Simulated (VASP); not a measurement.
# Geometry relaxation, with input and output: P (part 1 of 4)

- system: P (slab, 8 atoms in the cell)
- method: Kohn-Sham DFT of a periodic cell, PBE with D3(BJ), VASP PAW PBE potentials, recommended, no spin polarisation (VASP 6.6.1)

The structure derives from an entry of the Crystallography Open Database.

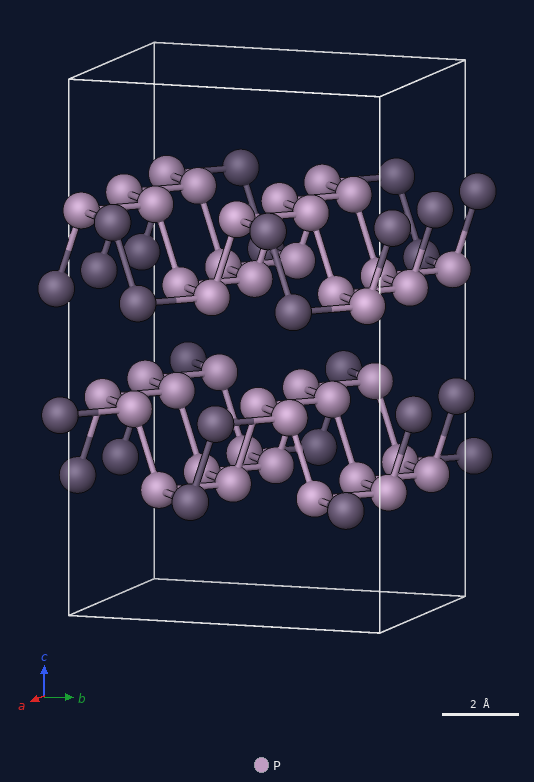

Figure 1. The structure as given in the input (ball-and-stick view of the 2 × 2 repeat of the cell, with the vacuum cut short, seen slightly off an axis; neighbours outside the cell are drawn fainter). An atom can appear more than once, as a periodic image.

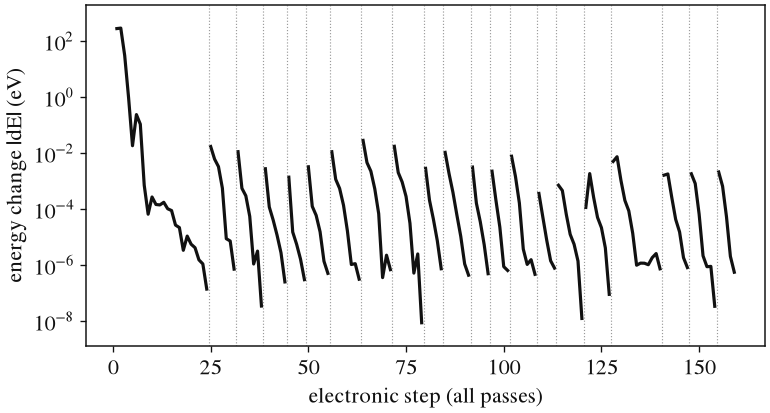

Figure 2. Convergence of the self-consistent field: energy change |dE| against the electronic step. Each stretch between dotted lines is the SCF of one geometry step of a relaxation. The 21 ionic steps take 5 to 24 electronic steps each. The density is held fixed in the first few steps, and dE rises again when its update begins.

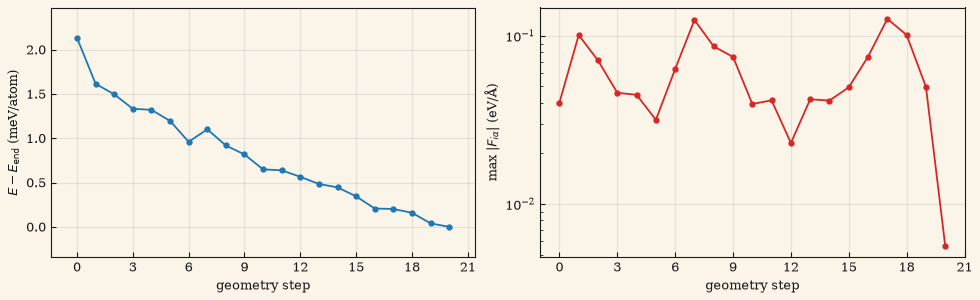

Figure 3. Progress of the relaxation, step by step (steps are counted from 0).

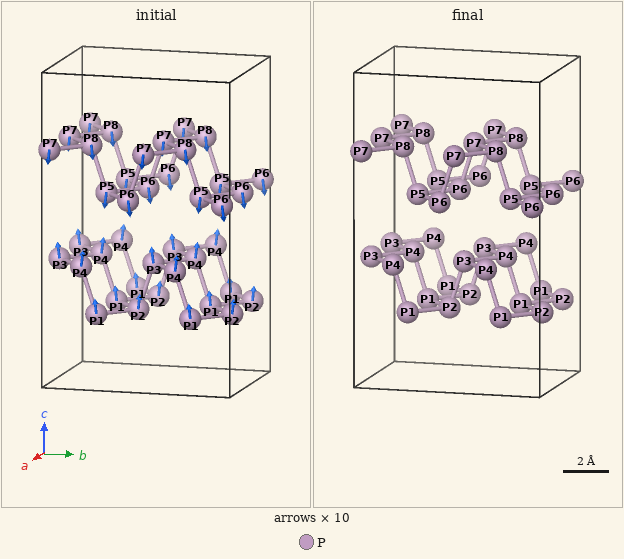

Figure 4. Before (left) and after (right) the relaxation, at one scale (ball-and-stick view of the 2 × 2 repeat of the cell, with the vacuum cut short, seen slightly off an axis). The blue arrows give the displacements (without the part carried along by the change of the cell), magnified 10 times. The energy falls by 2.1 meV per atom in 20 geometry steps. The largest force component goes from 0.04 to 0.0057 eV/Å. The largest moves relative to the cell, 0.076 Å, are those of P3, P4, P5 and P6. In the plane the drawn cell goes a 6.633 → 6.605 Å (−0.4 %), b 8.759 → 8.655 Å (−1.2 %). Among the contacts that change: P1–P2 2.225 → 2.218 Å. (Atoms are counted from 1 in the order of the input.)

The input that produced these results follows, with the program's output.

### INCAR
```
SYSTEM = P
  PREC = Accurate
  ENCUT = 600
  EDIFF = 1E-6
  ISMEAR = 0
  SIGMA = 0.03
  LREAL = .False.
  LASPH = .True.
  NELM = 80
  ALGO = Normal
  ISIF = 3
  LWAVE = .False.
  LCHARG = .False.
  GGA = PE
  IVDW = 12
  IBRION = 2
  NSW = 90
  EDIFFG = -0.01
  LATTICE_CONSTRAINTS = .TRUE. .TRUE. .FALSE.
  KPAR = 4
```

### KPOINTS
```
Automatic mesh
0
Gamma
  10 8 1
  0 0 0
```

### POSCAR
```
P
1.0
    3.3164000000      0.0000000000      0.0000000000
    0.0000000000      4.3793000000      0.0000000000
    0.0000000000      0.0000000000     25.3727681600
P
8
Direct
    0.0000000000      0.5806800000      0.3547110000
    0.5000000000      0.9193200000      0.3547110000
    0.5000000000      0.0806800000      0.4386895500
    0.0000000000      0.4193200000      0.4386895500
    0.5000000000      0.5806800000      0.5613104500
    0.0000000000      0.9193200000      0.5613104500
    0.0000000000      0.0806800000      0.6452890000
    0.5000000000      0.4193200000      0.6452890000
```

Launched with:
```bash
cat potpaw_PBE.64/P/POTCAR > POTCAR
mpirun -np 4 vasp_std > vasp.out
```

### OSZICAR
```
N       E                     dE             d eps       ncg     rms          rms(c)
DAV:   1     0.283158593125E+03    0.28316E+03   -0.15577E+04  1500   0.137E+03
DAV:   2    -0.112269886949E+02   -0.29439E+03   -0.28981E+03  2228   0.224E+02
DAV:   3    -0.422953105299E+02   -0.31068E+02   -0.30927E+02  1778   0.798E+01
DAV:   4    -0.432468893102E+02   -0.95158E+00   -0.94960E+00  2311   0.162E+01
DAV:   5    -0.432654442682E+02   -0.18555E-01   -0.18549E-01  2278   0.215E+00    0.145E+01
DAV:   6    -0.430252143131E+02    0.24023E+00   -0.16304E-01  1992   0.188E+00    0.860E+00
DAV:   7    -0.429162099691E+02    0.10900E+00   -0.29106E-01  1872   0.256E+00    0.395E-01
DAV:   8    -0.429154899416E+02    0.72003E-03   -0.25257E-02  1976   0.837E-01    0.202E-01
DAV:   9    -0.429154234448E+02    0.66497E-04   -0.11557E-03  2248   0.183E-01    0.168E-01
DAV:  10    -0.429151496163E+02    0.27383E-03   -0.50835E-04  1936   0.102E-01    0.134E-01
DAV:  11    -0.429150016580E+02    0.14796E-03   -0.23255E-04  1936   0.690E-02    0.256E-02
DAV:  12    -0.429151441533E+02   -0.14250E-03   -0.50974E-05  1944   0.276E-02    0.254E-02
DAV:  13    -0.429153212451E+02   -0.17709E-03   -0.85173E-05  1808   0.324E-02    0.182E-02
DAV:  14    -0.429154254333E+02   -0.10419E-03   -0.77167E-06  1840   0.135E-02    0.114E-02
DAV:  15    -0.429155152025E+02   -0.89769E-04   -0.54518E-06  1543   0.111E-02    0.731E-03
DAV:  16    -0.429155424360E+02   -0.27233E-04   -0.14191E-06  1445   0.551E-03    0.455E-03
DAV:  17    -0.429155645452E+02   -0.22109E-04   -0.83861E-07  1332   0.338E-03    0.146E-03
DAV:  18    -0.429155679646E+02   -0.34194E-05   -0.10371E-06  1331   0.278E-03    0.151E-03
DAV:  19    -0.429155789582E+02   -0.10994E-04   -0.44096E-07  1188   0.199E-03    0.797E-04
DAV:  20    -0.429155846067E+02   -0.56485E-05   -0.20805E-07  1269   0.138E-03    0.449E-04
DAV:  21    -0.429155888434E+02   -0.42367E-05   -0.13627E-07  1210   0.962E-04    0.788E-04
DAV:  22    -0.429155903999E+02   -0.15565E-05   -0.30962E-08  1074   0.541E-04    0.134E-04
DAV:  23    -0.429155915153E+02   -0.11153E-05   -0.41321E-08  1153   0.455E-04    0.844E-05
DAV:  24    -0.429155916560E+02   -0.14076E-06   -0.28276E-09   948   0.207E-04
   1 F= -.45361032E+02 E0= -.45361032E+02  d E =-.453610E+02
       N       E                     dE             d eps       ncg     rms          rms(c)
DAV:   1    -0.428981626160E+02    0.17429E-01   -0.51153E-01  1622   0.341E+00    0.806E-01
DAV:   2    -0.428919726738E+02    0.61899E-02   -0.26784E-02  1913   0.889E-01    0.375E-01
DAV:   3    -0.428886458064E+02    0.33269E-02   -0.39095E-03  1894   0.310E-01    0.151E-01
DAV:   4    -0.428880806788E+02    0.56513E-03   -0.13634E-03  1926   0.174E-01    0.520E-02
DAV:   5    -0.428880895582E+02   -0.88795E-05   -0.88837E-05  1982   0.536E-02    0.322E-02
DAV:   6    -0.428880822272E+02    0.73311E-05   -0.47552E-05  1928   0.339E-02    0.108E-02
DAV:   7    -0.428880829529E+02   -0.72576E-06   -0.39387E-06  1702   0.109E-02
   2 F= -.45365187E+02 E0= -.45365187E+02  d E =-.415486E-02
       N       E                     dE             d eps       ncg     rms          rms(c)
DAV:   1    -0.428994603347E+02   -0.11378E-01   -0.45488E-02  1626   0.101E+00    0.240E-01
DAV:   2    -0.428989015952E+02    0.55874E-03   -0.23769E-03  1896   0.266E-01    0.113E-01
DAV:   3    -0.428985990402E+02    0.30255E-03   -0.35140E-04  1898   0.929E-02    0.458E-02
DAV:   4    -0.428985430689E+02    0.55971E-04   -0.12406E-04  1908   0.525E-02    0.150E-02
DAV:   5    -0.428985419610E+02    0.11079E-05   -0.81783E-06  1957   0.163E-02    0.932E-03
DAV:   6    -0.428985387597E+02    0.32013E-05   -0.39108E-06  1713   0.979E-03    0.305E-03
DAV:   7    -0.428985387248E+02    0.34958E-07   -0.31149E-07  1065   0.334E-03
   3 F= -.45366141E+02 E0= -.45366141E+02  d E =-.510860E-02
       N       E                     dE             d eps       ncg     rms          rms(c)
DAV:   1    -0.428957433627E+02    0.27954E-02   -0.53192E-02  1557   0.110E+00    0.114E-01
DAV:   2    -0.428958641713E+02   -0.12081E-03   -0.39269E-03  2020   0.312E-01    0.471E-02
DAV:   3    -0.428958231512E+02    0.41020E-04   -0.13401E-04  2061   0.681E-02    0.337E-02
DAV:   4    -0.428958114156E+02    0.11736E-04   -0.32576E-05  2028   0.281E-02    0.217E-02
DAV:   5    -0.428958086339E+02    0.27818E-05   -0.49096E-06  1810   0.118E-02    0.103E-02
DAV:   6    -0.428958088878E+02   -0.25391E-06   -0.23366E-06  1267   0.826E-03
   4 F= -.45367445E+02 E0= -.45367445E+02  d E =-.130461E-02
       N       E                     dE             d eps       ncg     rms          rms(c)
DAV:   1    -0.428944114607E+02    0.13972E-02   -0.71997E-03  1582   0.404E-01    0.419E-02
DAV:   2    -0.428944268014E+02   -0.15341E-04   -0.52632E-04  2045   0.114E-01    0.173E-02
DAV:   3    -0.428944211910E+02    0.56104E-05   -0.18022E-05  2047   0.249E-02    0.126E-02
DAV:   4    -0.428944195493E+02    0.16416E-05   -0.41818E-06  1807   0.102E-02    0.812E-03
DAV:   5    -0.428944192439E+02    0.30548E-06   -0.71944E-07  1080   0.488E-03
   5 F= -.45367540E+02 E0= -.45367540E+02  d E =-.139880E-02
       N       E                     dE             d eps       ncg     rms          rms(c)
DAV:   1    -0.428911398467E+02    0.32797E-02   -0.48135E-02  1500   0.998E-01    0.108E-01
DAV:   2    -0.428912665068E+02   -0.12666E-03   -0.32541E-03  1988   0.294E-01    0.536E-02
DAV:   3    -0.428912061256E+02    0.60381E-04   -0.15881E-04  1966   0.780E-02    0.330E-02
DAV:   4    -0.428911904883E+02    0.15637E-04   -0.74533E-05  2005   0.409E-02    0.167E-02
DAV:   5    -0.428911890986E+02    0.13896E-05   -0.67345E-06  1984   0.150E-02    0.905E-03
DAV:   6    -0.428911896116E+02   -0.51297E-06   -0.32658E-06  1392   0.972E-03
   6 F= -.45368537E+02 E0= -.45368537E+02  d E =-.997396E-03
       N       E                     dE             d eps       ncg     rms          rms(c)
DAV:   1    -0.428798678383E+02    0.11321E-01   -0.43588E-01  1500   0.301E+00    0.324E-01
DAV:   2    -0.428810379520E+02   -0.11701E-02   -0.29628E-02  1986   0.884E-01    0.161E-01
DAV:   3    -0.428804841951E+02    0.55376E-03   -0.14750E-03  1967   0.237E-01    0.993E-02
DAV:   4    -0.428803458389E+02    0.13836E-03   -0.66830E-04  1970   0.123E-01    0.505E-02
DAV:   5    -0.428803292221E+02    0.16617E-04   -0.60843E-05  2269   0.441E-02    0.279E-02
DAV:   6    -0.428803302869E+02   -0.10648E-05   -0.28637E-05  1958   0.273E-02    0.130E-02
DAV:   7    -0.428803314260E+02   -0.11391E-05   -0.59853E-06  1772   0.148E-02    0.355E-03
DAV:   8    -0.428803317439E+02   -0.31782E-06   -0.92574E-07  1105   0.601E-03
   7 F= -.45370429E+02 E0= -.45370428E+02  d E =-.288930E-02
       N       E                     dE             d eps       ncg     rms          rms(c)
DAV:   1    -0.428516202697E+02    0.28711E-01   -0.17540E+00  1500   0.604E+00    0.658E-01
DAV:   2    -0.428562692831E+02   -0.46490E-02   -0.12023E-01  1962   0.178E+00    0.321E-01
DAV:   3    -0.428539919710E+02    0.22773E-02   -0.61940E-03  1965   0.487E-01    0.198E-01
DAV:   4    -0.428534569131E+02    0.53506E-03   -0.26678E-03  1962   0.246E-01    0.102E-01
DAV:   5    -0.428533873994E+02    0.69514E-04   -0.23442E-04  2300   0.864E-02    0.569E-02
DAV:   6    -0.428533870376E+02    0.36186E-06   -0.11598E-04  1940   0.550E-02    0.255E-02
DAV:   7    -0.428533893235E+02   -0.22860E-05   -0.23704E-05  1947   0.295E-02    0.667E-03
DAV:   8    -0.428533900201E+02   -0.69655E-06   -0.39202E-06  1647   0.116E-02
   8 F= -.45369297E+02 E0= -.45369138E+02  d E =-.175742E-02
       N       E                     dE             d eps       ncg     rms          rms(c)
DAV:   1    -0.428710841441E+02   -0.17695E-01   -0.75445E-01  1500   0.395E+00    0.437E-01
DAV:   2    -0.428731278378E+02   -0.20437E-02   -0.51053E-02  1962   0.117E+00    0.224E-01
DAV:   3    -0.428721847154E+02    0.94312E-03   -0.23865E-03  1958   0.304E-01    0.137E-01
DAV:   4    -0.428718980852E+02    0.28663E-03   -0.12276E-03  1984   0.165E-01    0.638E-02
DAV:   5    -0.428718664508E+02    0.31634E-04   -0.11950E-04  2151   0.628E-02    0.360E-02
DAV:   6    -0.428718659267E+02    0.52408E-06   -0.56907E-05  1912   0.392E-02    0.179E-02
DAV:   7    -0.428718633915E+02    0.25352E-05   -0.14349E-05  1942   0.225E-02    0.490E-03
DAV:   8    -0.428718634003E+02   -0.88353E-08   -0.22269E-06  1354   0.866E-03
   9 F= -.45370760E+02 E0= -.45370747E+02  d E =-.322006E-02
       N       E                     dE             d eps       ncg     rms          rms(c)
DAV:   1    -0.428689757112E+02    0.28877E-02   -0.44760E-02  1500   0.973E-01    0.111E-01
DAV:   2    -0.428691859549E+02   -0.21024E-03   -0.33440E-03  2028   0.297E-01    0.498E-02
DAV:   3    -0.428691418681E+02    0.44087E-04   -0.17396E-04  1978   0.786E-02    0.323E-02
DAV:   4    -0.428691343751E+02    0.74929E-05   -0.58639E-05  2035   0.364E-02    0.177E-02
DAV:   5    -0.428691336251E+02    0.75004E-06   -0.63185E-06  1907   0.146E-02
  10 F= -.45371572E+02 E0= -.45371560E+02  d E =-.812557E-03
       N       E                     dE             d eps       ncg     rms          rms(c)
DAV:   1    -0.428583899895E+02    0.10744E-01   -0.40134E-01  1500   0.292E+00    0.334E-01
DAV:   2    -0.428602716206E+02   -0.18816E-02   -0.29915E-02  2030   0.888E-01    0.145E-01
DAV:   3    -0.428598713616E+02    0.40026E-03   -0.15799E-03  1970   0.237E-01    0.954E-02
DAV:   4    -0.428598082999E+02    0.63062E-04   -0.52576E-04  2051   0.109E-01    0.533E-02
DAV:   5    -0.428597975103E+02    0.10790E-04   -0.56136E-05  2245   0.434E-02    0.218E-02
DAV:   6    -0.428597986238E+02   -0.11135E-05   -0.44662E-05  1949   0.342E-02    0.703E-03
DAV:   7    -0.428597990653E+02   -0.44157E-06   -0.70044E-06  1785   0.150E-02
  11 F= -.45372916E+02 E0= -.45372905E+02  d E =-.215652E-02
       N       E                     dE             d eps       ncg     rms          rms(c)
DAV:   1    -0.428565926856E+02    0.32059E-02   -0.35130E-02  1503   0.863E-01    0.998E-02
DAV:   2    -0.428567574847E+02   -0.16480E-03   -0.26278E-03  2031   0.263E-01    0.428E-02
DAV:   3    -0.428567219660E+02    0.35519E-04   -0.13915E-04  1970   0.703E-02    0.284E-02
DAV:   4    -0.428567165722E+02    0.53939E-05   -0.46310E-05  2043   0.324E-02    0.158E-02
DAV:   5    -0.428567160730E+02    0.49912E-06   -0.48351E-06  1760   0.130E-02
  12 F= -.45373000E+02 E0= -.45372988E+02  d E =-.223989E-02
       N       E                     dE             d eps       ncg     rms          rms(c)
DAV:   1    -0.428544310233E+02    0.22855E-02   -0.29038E-02  1502   0.823E-01    0.808E-02
DAV:   2    -0.428546408837E+02   -0.20986E-03   -0.24139E-03  2033   0.244E-01    0.402E-02
DAV:   3    -0.428546177716E+02    0.23112E-04   -0.12315E-04  2113   0.692E-02    0.244E-02
DAV:   4    -0.428546186637E+02   -0.89216E-06   -0.30931E-05  1975   0.280E-02    0.117E-02
DAV:   5    -0.428546193143E+02   -0.65055E-06   -0.19616E-06  1387   0.802E-03
  13 F= -.45373589E+02 E0= -.45373578E+02  d E =-.588915E-03
       N       E                     dE             d eps       ncg     rms          rms(c)
DAV:   1    -0.428468213532E+02    0.77973E-02   -0.20415E-01  1500   0.218E+00    0.217E-01
DAV:   2    -0.428483030696E+02   -0.14817E-02   -0.17066E-02  2033   0.650E-01    0.108E-01
DAV:   3    -0.428481368957E+02    0.16617E-03   -0.87160E-04  2105   0.184E-01    0.649E-02
DAV:   4    -0.428481406741E+02   -0.37785E-05   -0.22069E-04  1975   0.750E-02    0.305E-02
DAV:   5    -0.428481417432E+02   -0.10691E-05   -0.15843E-05  2310   0.210E-02    0.140E-02
DAV:   6    -0.428481433241E+02   -0.15809E-05   -0.25198E-06  1436   0.872E-03    0.541E-03
DAV:   7    -0.428481437985E+02   -0.47433E-06   -0.53520E-07  1080   0.425E-03
  14 F= -.45374230E+02 E0= -.45374223E+02  d E =-.123081E-02
       N       E                     dE             d eps       ncg     rms          rms(c)
DAV:   1    -0.428485094140E+02   -0.36609E-03   -0.86978E-03  1504   0.445E-01    0.420E-02
DAV:   2    -0.428485622719E+02   -0.52858E-04   -0.72765E-04  2024   0.132E-01    0.243E-02
DAV:   3    -0.428485544294E+02    0.78425E-05   -0.33735E-05  2047   0.359E-02    0.150E-02
DAV:   4    -0.428485529839E+02    0.14454E-05   -0.90088E-06  2072   0.151E-02    0.915E-03
DAV:   5    -0.428485521945E+02    0.78943E-06   -0.11897E-06  1115   0.650E-03
  15 F= -.45374541E+02 E0= -.45374535E+02  d E =-.310666E-03
       N       E                     dE             d eps       ncg     rms          rms(c)
DAV:   1    -0.428492737483E+02   -0.72076E-03   -0.77898E-02  1500   0.133E+00    0.124E-01
DAV:   2    -0.428497388729E+02   -0.46512E-03   -0.64371E-03  2022   0.394E-01    0.732E-02
DAV:   3    -0.428496725497E+02    0.66323E-04   -0.29096E-04  2012   0.106E-01    0.449E-02
DAV:   4    -0.428496598245E+02    0.12725E-04   -0.81261E-05  2145   0.451E-02    0.269E-02
DAV:   5    -0.428496541963E+02    0.56282E-05   -0.11659E-05  1943   0.194E-02    0.122E-02
DAV:   6    -0.428496527846E+02    0.14117E-05   -0.74616E-06  1769   0.148E-02    0.571E-03
DAV:   7    -0.428496527720E+02    0.12590E-07   -0.12285E-06  1005   0.650E-03
  16 F= -.45375353E+02 E0= -.45375350E+02  d E =-.112285E-02
       N       E                     dE             d eps       ncg     rms          rms(c)
DAV:   1    -0.428497690699E+02   -0.11629E-03   -0.31276E-01  1500   0.267E+00    0.249E-01
DAV:   2    -0.428516476337E+02   -0.18786E-02   -0.25956E-02  2021   0.790E-01    0.146E-01
DAV:   3    -0.428513805237E+02    0.26711E-03   -0.11696E-03  2028   0.212E-01    0.913E-02
DAV:   4    -0.428513295107E+02    0.51013E-04   -0.32194E-04  2128   0.899E-02    0.554E-02
DAV:   5    -0.428513075244E+02    0.21986E-04   -0.48192E-05  1976   0.390E-02    0.242E-02
DAV:   6    -0.428513033478E+02    0.41766E-05   -0.30447E-05  2051   0.294E-02    0.110E-02
DAV:   7    -0.428513034391E+02   -0.91282E-07   -0.51051E-06  1764   0.124E-02
  17 F= -.45376449E+02 E0= -.45376448E+02  d E =-.221840E-02
       N       E                     dE             d eps       ncg     rms          rms(c)
DAV:   1    -0.428462089789E+02    0.50944E-02   -0.12478E+00  1500   0.532E+00    0.498E-01
DAV:   2    -0.428537295775E+02   -0.75206E-02   -0.10381E-01  2029   0.158E+00    0.295E-01
DAV:   3    -0.428526708626E+02    0.10587E-02   -0.46408E-03  2027   0.420E-01    0.186E-01
DAV:   4    -0.428524646195E+02    0.20624E-03   -0.12696E-03  2137   0.178E-01    0.114E-01
DAV:   5    -0.428523769030E+02    0.87716E-04   -0.19559E-04  1951   0.778E-02    0.493E-02
DAV:   6    -0.428523628956E+02    0.14007E-04   -0.12448E-04  2042   0.591E-02    0.227E-02
DAV:   7    -0.428523638991E+02   -0.10035E-05   -0.20938E-05  1890   0.250E-02    0.188E-02
DAV:   8    -0.428523650906E+02   -0.11914E-05   -0.33052E-06  1541   0.907E-03    0.597E-03
DAV:   9    -0.428523662731E+02   -0.11825E-05   -0.88391E-07  1142   0.534E-03    0.331E-03
DAV:  10    -0.428523673178E+02   -0.10447E-05   -0.28814E-07   966   0.308E-03    0.273E-03
DAV:  11    -0.428523691900E+02   -0.18722E-05   -0.21756E-07  1093   0.227E-03    0.152E-03
DAV:  12    -0.428523718088E+02   -0.26188E-05   -0.37033E-07  1202   0.223E-03    0.106E-03
```

The PBE+D3(BJ) cell relaxation behind this (8 atoms in its input) needed 17 min (wall time) on 4 MPI ranks of Intel Xeon Platinum 8488C (Sapphire Rapids). The host was shared with other jobs, which can slow a run.
